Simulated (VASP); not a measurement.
# Where the states of Mg₃Sb₂ lie

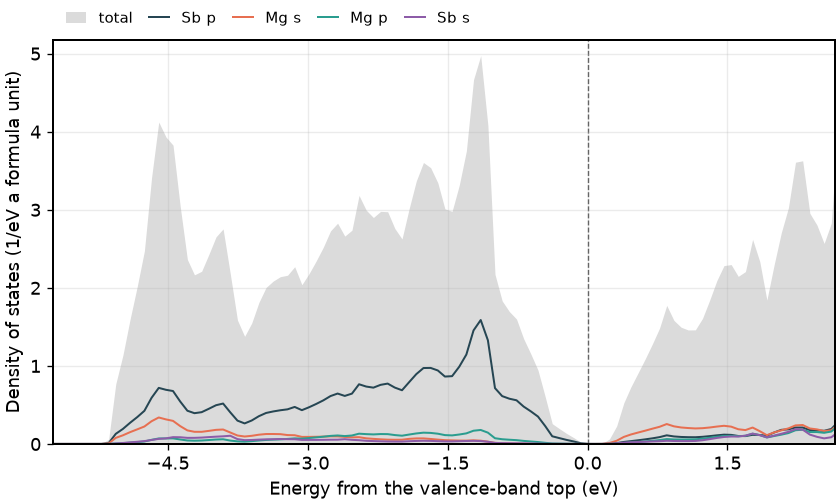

Mg₃Sb₂ in the trigonal space group P3̄m1, with a = 4.499 Å and c = 7.117 Å. Computed with LDA in VASP (9 × 9 × 5 k-points). The cell was relaxed with LDA. Zero is the top of the valence band.

Between 0 and 0.15 eV the mesh has no states: that is the gap. The filled states reach without a break from zero down to about −5.1 eV and hold 12 electrons a formula unit. The run's other 4 electrons a formula unit lie deeper. Gaps from LDA tend to be too small. The curves by orbital count only what lies inside spheres round the atoms. No spin–orbit coupling is included, which for Sb changes the states noticeably.

Measured cost: 23 s on 4 MPI ranks of Intel Xeon Platinum 8259CL at 2.50GHz (Skylake/Cascade Lake), shared host (VASP, SCF and DOS, LDA, Mg3Sb2, 5 atoms, k-mesh 9×9×5, cutoff 400 eV).
